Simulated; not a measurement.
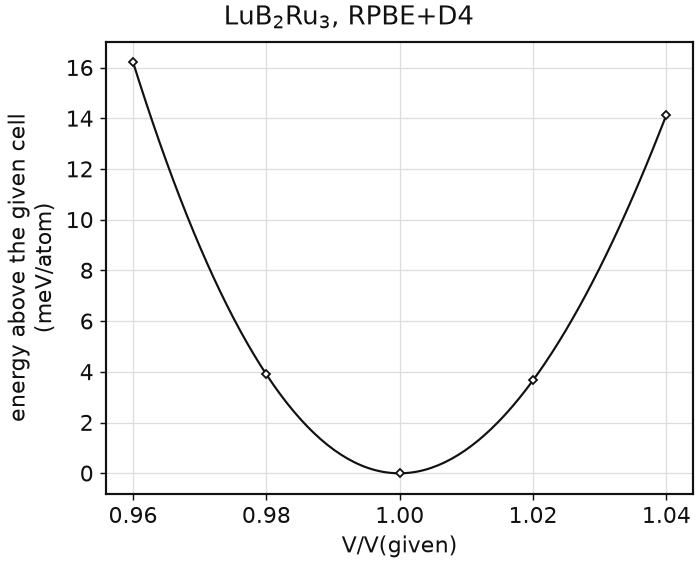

The plot gives the computed energy above the given cell against V/V(given) for LuB₂Ru₃, space group P6/mmm (No. 191).

The given structure:
```
Lu B Ru
1.0
     5.41817    0.00000    0.00000
    -2.70908    4.69227    0.00000
     0.00000    0.00000    2.99550
Lu B Ru
1 2 3
Cartesian
  0.0000 0.0000 0.0000
  0.0000 3.1282 0.0000
  2.7091 1.5641 0.0000
  2.7091 0.0000 1.4978
  1.3545 2.3461 1.4978
  -1.3545 2.3461 1.4978
```

Method: plane-wave density functional theory, PAW datasets, Gaussian smearing 0.05 eV: equation of state, the given zero-pressure cell scaled in volume with shape and atoms relaxed. Level: RPBE with D4, no spin polarisation. The state reached is without moments.

- exact exchange fraction: 0
- fraction rule: fixed
- exchange screening: 0 1/Å
- wave cutoff: 420 eV
- k mesh: 6×6×8

V(given) is 12.69 Å³/atom.

From this curve and the settings, what does the calculation give for the pressure at the same points?

The pressure falls from 10.66 GPa at V/V(given) 0.96 to −8.59 GPa at 1.04, and changes sign near 1.00.

```
V/V(given)  pressure (GPa)
      0.96           10.66
      0.98            5.04
      1.00            0.00
      1.02           -4.53
      1.04           -8.59
```

Note: no spin-orbit coupling, which matters for these elements.

Time and hardware: 5 of the runs behind this (inputs of 6 atoms) needed 2.9 to 4.7 s of wall time each (median 3.1 s), on 8 threads of Arm Neoverse V2. Launch command: `dft run input.yaml --threads 8 --pin off --max-ram 12288MiB --backend cpu --events-out ev --progress --plain --runs-dir out`. The hosts were shared with other jobs. The program was a development build.
